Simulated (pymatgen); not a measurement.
# Li₃In seen with X-rays and with neutrons

Li₃In in the tetragonal space group I4/mmm, with a = 4.161 Å and c = 8.456 Å (computed by DFT). Both patterns were computed from this one structure by kinematic theory, for Mo Kα₁ radiation (0.7093 Å) and neutrons of 1.494 Å (nuclear scattering alone). The axis d doesn’t depend on the wavelength, so lines of the same planes stand at the same place.

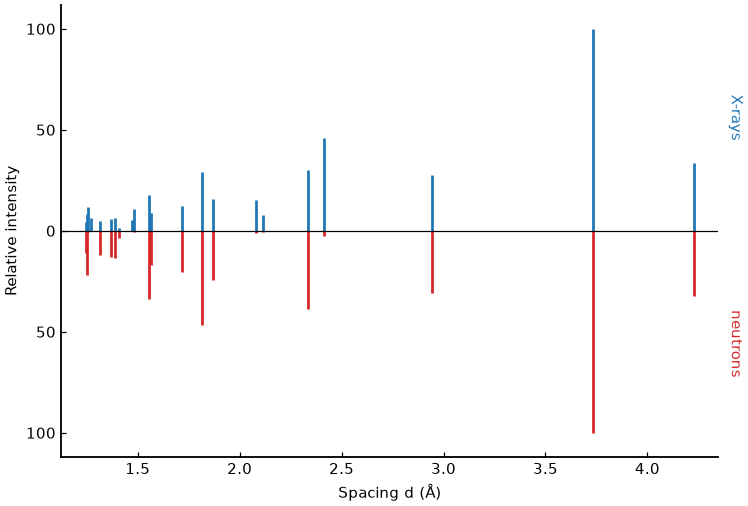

(101), at d = 3.734 Å, is the strongest line with both in the range shown. (112) goes from 46 % with X-rays to 3 % with neutrons. X-rays scatter from electrons, so In with 49 of them outweighs Li with 3, and the atoms' scattering falls off towards small d. Neutrons scatter from nuclei, without such a fall-off, and with scattering lengths that have nothing to do with the number of electrons: 4.1 fm for In and −1.9 fm for Li. The negative sign of Li means a phase opposite to that of the other nuclei. The X-ray pattern was computed with B factors of 0.3 to 0.6 Å², the neutron pattern with B factors of 0.6 to 1.2 Å². Both patterns are scaled to their strongest line in the range shown; lines under about 0.5 % are missing. The structure is taken as given: this run doesn't tell whether it is the form that the compound takes at room conditions.

Wall times of the underlying runs (pymatgen, Li3In), all on 1 thread of Arm Neoverse V1, shared host:

| run | wall time |
| --- | --- |
| X-ray powder pattern | 1.5 s |
| neutron powder pattern | 1.5 s |
